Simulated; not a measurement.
Single-point calculation of SbPt

SbPt (4 atoms in the cell), computed with DFT PBE, spin-orbit coupling, plane waves, PAW.

The structure derives from an entry of the Crystallography Open Database. It belongs to a series of runs on one base structure; here: spin-orbit coupling: topological invariants. Figures and captions count atoms from 1; the log counts them from 0 in places.

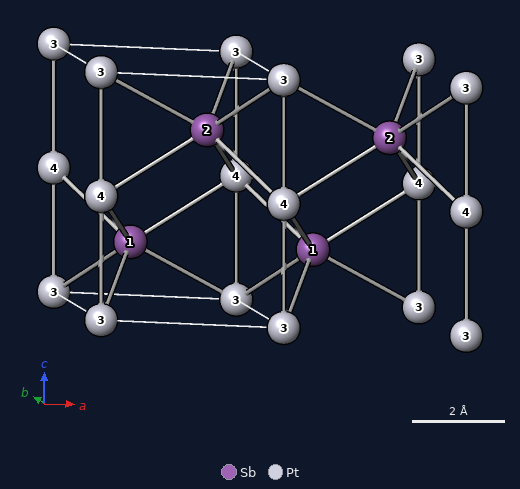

Fig. 1: The structure (ball-and-stick view of the cell of the calculation, repeated 2 × 1 × 1, seen slightly off an axis; atoms are numbered from 1 in the order of the input). Near neighbours in the crystal (not all of them lie inside the picture): Sb has 6 Pt at 2.75 Å; Pt has 2 Pt at 2.74 Å and 6 Sb at 2.75 Å.

## Results in brief

```tsv
quantity	value
outcome	converged
space group (tolerance 0.01 Å)	P6₃/mmc (194)
electrons treated	66
free energy	−38090.4507 eV
Fermi energy	16.969 eV
gap on the k-point mesh	none (metallic)
net moment of the cell	0.00 μB
integrated absolute moment	0.00 μB
pressure	8.48 GPa
largest force (length of the vector)	under 0.001 eV/Å
hardware	8 threads of AMD EPYC (Zen 5), 32 GiB of memory available, shared host
wall time	3 min (CPU time 19 min)
peak memory	2 GiB
```

## Notes

The cell is under a pressure of 8.5 GPa at this level, so it is not at its equilibrium volume.

## The input
```yaml
crystal:
  lattice:
    - [4.1299977563, 0.0, 0.0]
    - [-2.0649988782, 3.5766829745, 0.0]
    - [0.0, 0.0, 5.4719998486]
  atoms:
    - { symbol: Sb, position: [0.3333333333, 0.6666666667, 0.25] }
    - { symbol: Sb, position: [0.6666666667, 0.3333333333, 0.75] }
    - { symbol: Pt, position: [0.0, 0.0, 0.0] }
    - { symbol: Pt, position: [0.0, 0.0, 0.5] }
basis:
  ecutwfc: 420
  ecutrho_ratio: 4
kpoints:
  mp_grid: { grid: [6, 6, 4] }
hamiltonian:
  xc: pbe
scf:
  occupations: { method: gaussian, width: 0.05 }
output:
  forces: true
  stress: true
  eigenvalues: true
  populations: true
  topological_invariants: true
magnetization:
  noncollinear: true
  spin_orbit: true
```

Launched with:
```bash
dft run input.yaml --threads 8 --pin off --max-ram 15360MiB --backend cpu --events-out ev --progress --plain --runs-dir out
```

## What the program printed
```
band count auto-derived: 100 (N_el = 66.0; filled up to band 66; 80 without output.topological_invariants, output.pair_interaction, output.eigenstates.de_dk, output.active_space.bands or, under a hybrid functional, output.transmission)
Engine: dft, x86_64-unknown-linux-gnu
Pseudopotentials: kind: paw_fr
Pseudopotential: Sb, paw_fr, valence charge 15, recommended cutoff 420 eV (normal), Sb.paw#standard-fr
Pseudopotential: Pt, paw_fr, valence charge 18, recommended cutoff 420 eV (normal), Pt.paw#standard-fr
Functional definition: PBE
  parameter kappa = 0.804
  parameter beta = 0.06672455060314922
  exchange = pbe_x(kappa = kappa, mu = beta*pi^2/3)
  correlation = pbe_c(beta = beta)
non-collinear run that drives no moment, with spin-orbit: no starting moment large enough to seed its density (crystal.atoms[].spin), no starting occupations that ask for one, no magnetisation constraint and no magnetic field, so the semilocal B_xc is pinned to zero
Crystal: 4 atoms, lattice volume = 80.831 Å³
Basis set: ecut = 420 eV, 1579 PW (Γ), exchange–correlation on 60×60×80 points (8 copies of the dense FFT grid, shifted against one another)
Bands: 100, of which v1, the nominal top of the filled ones, is band 66 counted from 1 (65 counted from 0)
Symmetry: 24 space group operations + 24 with time reversal
Magnetic group: BNS 194.264 (UNI 1494), of the structure as read, at distance tolerance 4.3e-5 Å
k-points: 21 of 144
Projection manifold: j_resolved (fully-relativistic pseudo-atomic orbitals)
Non-local potential: Sb, projectors of the file, l = 0: 2, l = 1: 4, l = 2: 4, l = 3: 4
Non-local potential: Pt, projectors of the file, l = 0: 3, l = 1: 4, l = 2: 4, l = 3: 2
PAW form: soft (Blöchl's): semilocal exchange-correlation on the pseudo side does not see the compensation charge
PAW one-centre angular grid: Sb, 590 points (default); XC on 96 Gauss nodes
PAW one-centre angular grid: Pt, 590 points (default); XC on 64 Gauss nodes
Initial density: superposition of atomic densities (chi_scale 0.1, normalization cell, long waves kept (reshape's long-wave potential 0.00 eV rms))
Initial wavefunctions: pseudopotential atomic-orbital guess
Functional: x = pbe(κ = 0.804, μ = 0.2195149727645171), c = pbe(β = 0.06672455060314922)
SCF iter   1: F=—  HF=-38091.584105 eV  |F-HF|=—  |Δ(HF+E_count)|=         —  Δρ=7.59e-2  dr2=5.58e0  dr2_m=0.00e0 (ungated)  ethr=3.10e-3  |M|=0.00e0 ∫|m|=0.00e0 μB  |m|>n=0.0e0 m-floor=0.0e0 τ_xc=0.0e0  β_m=0.30  ⟨swp⟩=6.2  Hψ=4717  notcnv=0  defer=300
preconditioner: auto → Resta (q_TF=auto, 2.638 Å⁻¹)  ε∞=4.1  [insulator: Δε(μ)=0.057 eV  Ē_g=12.906 eV  σ=0.050 eV  W_gap=0.51  n_scr=22 (ndim 8)  ℏωp=22.6 eV  f_vac=0.000  D(μ)=3.14/eV (n_scr^D=22)  ε∞_Penn≈4.1]
spin=Noncollinear: Resta preconditioning applied to the charge; magnetization (m_x, m_y, m_z) channels mix plain (no charge-response kernel on spin).
SCF iter   2: F=—  HF=-38090.563952 eV  |F-HF|=—  |Δ(HF+E_count)|=    1.02e0  Δρ=3.33e-2  dr2=7.24e-1  dr2_m=0.00e0 (ungated)  ethr=3.10e-3  |M|=0.00e0 ∫|m|=0.00e0 μB  |m|>n=0.0e0 m-floor=0.0e0 τ_xc=0.0e0  β_m=0.38  ⟨swp⟩=2.0  Hψ=1424  notcnv=0  defer=570
SCF iter   3: F=—  HF=-38090.447463 eV  |F-HF|=—  |Δ(HF+E_count)|=   1.16e-1  Δρ=1.37e-2  dr2=8.78e-2  dr2_m=0.00e0 (ungated)  ethr=1.10e-3  |M|=0.00e0 ∫|m|=0.00e0 μB  |m|>n=0.0e0 m-floor=0.0e0 τ_xc=0.0e0  β_m=0.69  ⟨swp⟩=2.0  Hψ=1088  notcnv=0  defer=570
SCF iter   4: F=—  HF=-38090.450353 eV  |F-HF|=—  |Δ(HF+E_count)|=   2.89e-3  Δρ=1.68e-3  dr2=3.69e-3  dr2_m=0.00e0 (ungated)  ethr=1.33e-4  |M|=0.00e0 ∫|m|=0.00e0 μB  |m|>n=0.0e0 m-floor=0.0e0 τ_xc=0.0e0  β_m=0.70  ⟨swp⟩=2.0  Hψ=1200  notcnv=0  defer=576
SCF iter   5: F=—  HF=-38090.450483 eV  |F-HF|=—  |Δ(HF+E_count)|=   1.30e-4  Δρ=7.49e-4  dr2=5.27e-4  dr2_m=0.00e0 (ungated)  ethr=5.59e-6  |M|=0.00e0 ∫|m|=0.00e0 μB  |m|>n=0.0e0 m-floor=0.0e0 τ_xc=0.0e0  β_m=0.85  ⟨swp⟩=2.3  Hψ=1039  notcnv=0  defer=576
SCF iter   6: F=—  HF=-38090.450728 eV  |F-HF|=—  |Δ(HF+E_count)|=   2.45e-4  Δρ=1.59e-4  dr2=2.66e-5  dr2_m=0.00e0 (ungated)  ethr=7.98e-7  |M|=0.00e0 ∫|m|=0.00e0 μB  |m|>n=0.0e0 m-floor=0.0e0 τ_xc=0.0e0  β_m=0.93  ⟨swp⟩=2.0  Hψ=1070  notcnv=0  defer=576
SCF iter   7: F=—  HF=-38090.450727 eV  |F-HF|=—  |Δ(HF+E_count)|=   1.67e-6  Δρ=5.21e-5  dr2=2.70e-6  dr2_m=0.00e0 (ungated)  ethr=4.03e-8  |M|=0.00e0 ∫|m|=0.00e0 μB  |m|>n=0.0e0 m-floor=0.0e0 τ_xc=0.0e0  β_m=0.95  ⟨swp⟩=2.0  Hψ=1122  notcnv=0  defer=576
SCF iter   8: F=—  HF=-38090.450728 eV  |F-HF|=—  |Δ(HF+E_count)|=   1.24e-6  Δρ=1.27e-5  dr2=1.06e-7  dr2_m=0.00e0 (ungated)  ethr=4.09e-9  |M|=0.00e0 ∫|m|=0.00e0 μB  |m|>n=0.0e0 m-floor=0.0e0 τ_xc=0.0e0  β_m=0.97  ⟨swp⟩=2.0  Hψ=1283  notcnv=0  defer=576
SCF iter   9: F=-38090.450728 eV  HF=-38090.450728 eV  |F-HF|=1.24e-10  |Δ(HF+E_count)|=   4.61e-9  Δρ=1.44e-6  dr2=1.24e-9  dr2_m=0.00e0 (ungated)  ethr=1.52e-10  |M|=0.00e0 ∫|m|=0.00e0 μB  |m|>n=0.0e0 m-floor=0.0e0 τ_xc=0.0e0  ⟨swp⟩=11.4  Hψ=5511  notcnv=0
Converged-ψ floor refinement (derivative, response, wavefunction or occupation consumer): ⟨swp⟩=7.0  Hψ=8230  notcnv=0
SCF 1 converged in 9 iterations: F = -38090.450728 eV  dr2 = 1.24e-9
  greatest PAW one-centre occupation: 1.000 electrons in one spin orbital (limit 2), on the Pt atom at site 3 (counted from 0), in its partial waves of l = 0
```

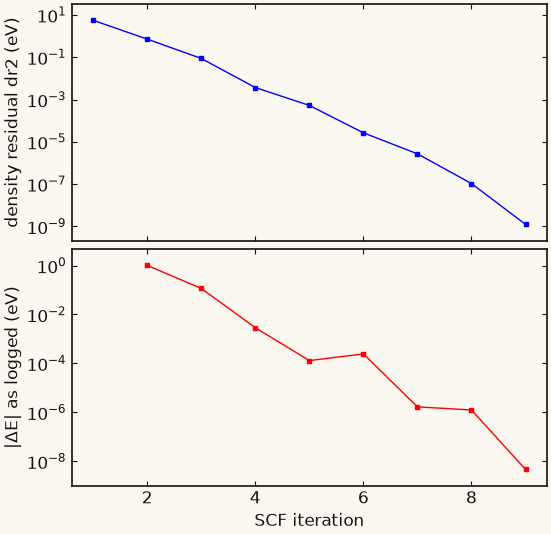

Fig. 2: Convergence of the self-consistent field: density residual dr2 and size of the energy change against the SCF iteration. The residual falls at every step.

```
NSCF: frozen V_eff on 24 k-points
SCF converged after 9 iterations
Magnetization: |M| = 0.0000 μB,  M = (+0.0000, +0.0000, +0.0000) μB
Absolute magnetization: 0.0000 μB (∫|m|)
  site 0: m = (+0.0000, +0.0000, +0.0000) μB, |m| = 0.0000 μB  (R = 1.13 Å)
  site 1: m = (+0.0000, +0.0000, +0.0000) μB, |m| = 0.0000 μB  (R = 1.13 Å)
  site 2: m = (+0.0000, +0.0000, +0.0000) μB, |m| = 0.0000 μB  (R = 1.13 Å)
  site 3: m = (+0.0000, +0.0000, +0.0000) μB, |m| = 0.0000 μB  (R = 1.13 Å)
Free energy (F): -38090.450728 eV
Harris-Foulkes:  -38090.450728 eV  (|F-HF|=1.24e-10)
Internal energy: -38090.449823 eV  (E = F + TS)
E sigma→0 (E₀):  -38090.450275 eV
Entropy (-TS):   -0.000905 eV (-0.226 meV/atom)
Fermi energy:    16.968512 eV
--- Per-component energies (eV) ---
  E_band       = -665.201026
  E_kinetic    = 1698.827876
  E_local      = -6654.259140  (includes V_loc(G=0)·N_el)
  E_nonlocal   = 1104.442481
  E_hartree    = 2777.144254
  E_xc         = -804.879319
  E_vxc        = -804.163664  (∫ρ·V_xc dr)
  E_paw        = -28121.376751  (= ΣΔE_a)
  E_vpaw       = -1564.339469  (= ΣTr[D̂ρ^β])
  E_aug_tail   = 0.000329  (compensation charges beyond the density's cutoff)
  E_ewald      = -8090.349552
  E_smearing   = -0.000905  (= −TS)
  E_closure    = 0.000000  (closes the sum)
  Σ components = -38090.450728   (vs F -38090.450728, Δ=0.00e0)
--- Forces (eV/Å), atoms counted from 1 ---
  atom   1  Sb     0.00000000     0.00000000     0.00000000
  atom   2  Sb    -0.00000000     0.00000000     0.00000000
  atom   3  Pt     0.00000000     0.00000000     0.00000000
  atom   4  Pt     0.00000000     0.00000000     0.00000000
  max |Σ_I F_I| component: 1.16e-18 eV/Å
--- Stress (GPa, compression-positive) ---
        7.854645       0.000000       0.000000
        0.000000       7.854645       0.000000
        0.000000       0.000000       9.739648
  P = ⅓ Tr σ = 8.4830 GPa (84.830 kbar)
--- Band table (eV; the first three rows and the last of 21) ---
  k-point 0: bands = ["-81.7882", "-81.7882", "-81.7742", "-81.7742", "-47.1712", "-47.1712", "-47.1299", "-47.1299", "-32.3623", "-32.3623", "-32.2161", "-32.2161", "-32.1772", "-32.1772", "-32.1198", "-32.1198", "-13.4001", "-13.4001", "-13.3883", "-13.3883", "-13.3868", "-13.3868", "-13.3685", "-13.3685", "-12.1646", "-12.1646", "-12.1629", "-12.1629", "-12.1573", "-12.1573", "-12.1437", "-12.1437", "-12.1324", "-12.1324", "-12.1292", "-12.1292", "3.9037", "3.9037", "7.8591", "7.8591", "9.7738", "9.7738", "10.6880", "10.6880", "10.7109", "10.7109", "10.8127", "10.8127", "12.0434", "12.0434", "12.3838", "12.3838", "12.9693", "12.9693", "13.6603", "13.6603", "14.4621", "14.4621", "14.9783", "14.9783", "16.1745", "16.1745", "17.2130", "17.2130", "17.6867", "17.6867", "19.2213", "19.2213", "19.2844", "19.2844", "20.4301", "20.4301", "20.5945", "20.5945", "20.6839", "20.6839", "21.8717", "21.8717", "22.4504", "22.4504", "23.6566", "23.6566", "25.4922", "25.4922", "25.5313", "25.5313", "26.1104", "26.1104", "27.1880", "27.1880", "27.4775", "27.4775", "27.6218", "27.6218", "28.0087", "28.0087", "29.2091", "29.2091", "29.5208", "29.5208"]
  k-point 1: bands = ["-81.7862", "-81.7862", "-81.7763", "-81.7763", "-47.1651", "-47.1651", "-47.1359", "-47.1359", "-32.3275", "-32.3275", "-32.2104", "-32.2104", "-32.1829", "-32.1829", "-32.1561", "-32.1561", "-13.3981", "-13.3981", "-13.3888", "-13.3888", "-13.3854", "-13.3854", "-13.3714", "-13.3714", "-12.1628", "-12.1628", "-12.1595", "-12.1595", "-12.1593", "-12.1593", "-12.1409", "-12.1409", "-12.1344", "-12.1344", "-12.1334", "-12.1334", "4.2333", "4.2333", "6.6276", "6.6276", "10.9214", "10.9214", "10.9644", "10.9644", "11.1793", "11.1793", "11.2314", "11.2314", "12.0295", "12.0295", "12.6154", "12.6154", "12.8719", "12.8719", "12.9689", "12.9689", "13.9509", "13.9509", "14.2517", "14.2517", "16.3396", "16.3396", "17.0907", "17.0907", "17.8001", "17.8001", "18.1275", "18.1275", "20.1696", "20.1696", "20.2173", "20.2173", "20.3811", "20.3811", "21.7832", "21.7832", "22.1357", "22.1357", "22.6717", "22.6717", "23.2668", "23.2668", "24.1128", "24.1128", "24.5826", "24.5826", "24.8267", "24.8267", "27.4272", "27.4272", "28.2618", "28.2618", "28.5356", "28.5356", "29.4486", "29.4486", "30.4811", "30.4811", "30.6616", "30.6616"]
  k-point 2: bands = ["-81.7812", "-81.7812", "-81.7812", "-81.7812", "-47.1504", "-47.1504", "-47.1504", "-47.1504", "-32.2425", "-32.2425", "-32.2425", "-32.2425", "-32.1966", "-32.1966", "-32.1966", "-32.1966", "-13.3934", "-13.3934", "-13.3934", "-13.3934", "-13.3783", "-13.3783", "-13.3783", "-13.3783", "-12.1617", "-12.1617", "-12.1617", "-12.1617", "-12.1470", "-12.1470", "-12.1470", "-12.1470", "-12.1364", "-12.1364", "-12.1364", "-12.1364", "5.1828", "5.1828", "5.1828", "5.1828", "11.5187", "11.5187", "11.5187", "11.5187", "11.6756", "11.6756", "11.6756", "11.6756", "12.1565", "12.1565", "12.1565", "12.1565", "13.2791", "13.2791", "13.2791", "13.2791", "13.3072", "13.3072", "13.3072", "13.3072", "15.7096", "15.7096", "15.7096", "15.7096", "18.9931", "18.9931", "18.9931", "18.9931", "19.4414", "19.4414", "19.4414", "19.4414", "22.1261", "22.1261", "22.1261", "22.1261", "22.7693", "22.7693", "22.7693", "22.7693", "22.8810", "22.8810", "22.8810", "22.8810", "23.3586", "23.3586", "23.3586", "23.3586", "29.8593", "29.8593", "29.8593", "29.8593", "30.0374", "30.0374", "30.0374", "30.0374", "30.1994", "30.1994", "30.1994", "30.1994"]
  k-point 20: bands = ["-81.7812", "-81.7812", "-81.7812", "-81.7812", "-47.1508", "-47.1508", "-47.1507", "-47.1507", "-32.2433", "-32.2433", "-32.2430", "-32.2430", "-32.1997", "-32.1997", "-32.1988", "-32.1988", "-13.3922", "-13.3922", "-13.3912", "-13.3912", "-13.3771", "-13.3771", "-13.3764", "-13.3764", "-12.1552", "-12.1552", "-12.1543", "-12.1543", "-12.1536", "-12.1536", "-12.1482", "-12.1482", "-12.1339", "-12.1339", "-12.1298", "-12.1298", "6.5978", "6.5978", "6.6910", "6.6910", "10.7051", "10.7051", "10.8351", "10.8351", "10.8439", "10.8439", "11.0057", "11.0057", "11.9047", "11.9047", "12.1612", "12.1612", "12.7027", "12.7027", "12.9434", "12.9434", "13.2276", "13.2276", "13.7293", "13.7293", "14.7851", "14.7851", "14.9544", "14.9544", "15.0425", "15.0425", "15.2593", "15.2593", "21.0722", "21.0722", "21.1446", "21.1446", "22.4115", "22.4115", "22.6644", "22.6644", "22.8457", "22.8457", "23.3891", "23.3891", "25.5443", "25.5443", "25.7236", "25.7236", "25.8002", "25.8002", "26.0228", "26.0228", "27.6020", "27.6020", "27.7668", "27.7668", "32.4301", "32.4301", "32.8887", "32.8887", "32.9353", "32.9353", "33.0358", "33.0358"]
--- Löwdin populations: 4 sites ---
  site symbol       q [e]
     0     Sb     14.9575
     1     Sb     14.9575
     2     Pt     17.8548
     3     Pt     17.8548
  spilling = 0.005687 (of n_electrons = 66.000000)
--- Topological invariants of the lowest 66 bands, as many as the electrons (of this functional, at the state reached) ---
  no Z2 indices: the filled and the empty bands touch
  bands 66 and 67 are not found separated in these cells of the mesh, within one of each symmetry-equivalent set of those that the search began with, neighbours on one line: 14
    smallest gap kept 0 eV, known to 1.6e-4 eV, at k = (0.5000, 0.5000, 0.5000) in reciprocal vectors, cells: 14
  smallest direct gap kept (no minimum is searched for): 0 eV, known to 1.6e-4 eV, at k = (-0.0000, -0.5000, -0.5000) in reciprocal vectors
  plane       ν
  k1 = 0      –   in a cell that reaches it, or an image of one, bands 66 and 67 touch: smallest gap kept 0 eV, known to 1.6e-4 eV, at k = (0.0000, 0.5000, 0.5000) in reciprocal vectors
  k1 = 1/2    –   in a cell that reaches it, or an image of one, bands 66 and 67 touch: smallest gap kept 0 eV, known to 1.6e-4 eV, at k = (0.0000, 0.5000, 0.5000) in reciprocal vectors
  k2 = 0      –   in a cell that reaches it, or an image of one, bands 66 and 67 touch: smallest gap kept 0 eV, known to 1.6e-4 eV, at k = (0.0000, 0.5000, 0.5000) in reciprocal vectors
  k2 = 1/2    –   in a cell that reaches it, or an image of one, bands 66 and 67 touch: smallest gap kept 0 eV, known to 1.6e-4 eV, at k = (0.0000, 0.5000, 0.5000) in reciprocal vectors
  k3 = 0      1
  k3 = 1/2    –   in a cell that reaches it, or an image of one, bands 66 and 67 touch: smallest gap kept 0 eV, known to 1.6e-4 eV, at k = (0.0000, 0.5000, 0.5000) in reciprocal vectors
```

## File populations.tsv
```
# site	symbol	l	j	q
# orbitals = lowdin
# n_electrons = 66.000000
# spilling = 0.005687
0	Sb	0_5S	0.5	1.735662
0	Sb	1_5P	0.5	1.122015
0	Sb	1_5P	1.5	2.102120
0	Sb	2_4D	1.5	3.999116
0	Sb	2_4D	2.5	5.998580
1	Sb	0_5S	0.5	1.735662
1	Sb	1_5P	0.5	1.122015
1	Sb	1_5P	1.5	2.102120
1	Sb	2_4D	1.5	3.999116
1	Sb	2_4D	2.5	5.998580
2	Pt	0_5S	0.5	1.975567
2	Pt	0_6S	0.5	0.832104
2	Pt	1_5P	0.5	1.998646
2	Pt	1_5P	1.5	3.995188
2	Pt	2_5D	1.5	3.740707
2	Pt	2_5D	2.5	5.312617
3	Pt	0_5S	0.5	1.975567
3	Pt	0_6S	0.5	0.832104
3	Pt	1_5P	0.5	1.998646
3	Pt	1_5P	1.5	3.995188
3	Pt	2_5D	1.5	3.740707
3	Pt	2_5D	2.5	5.312617
```
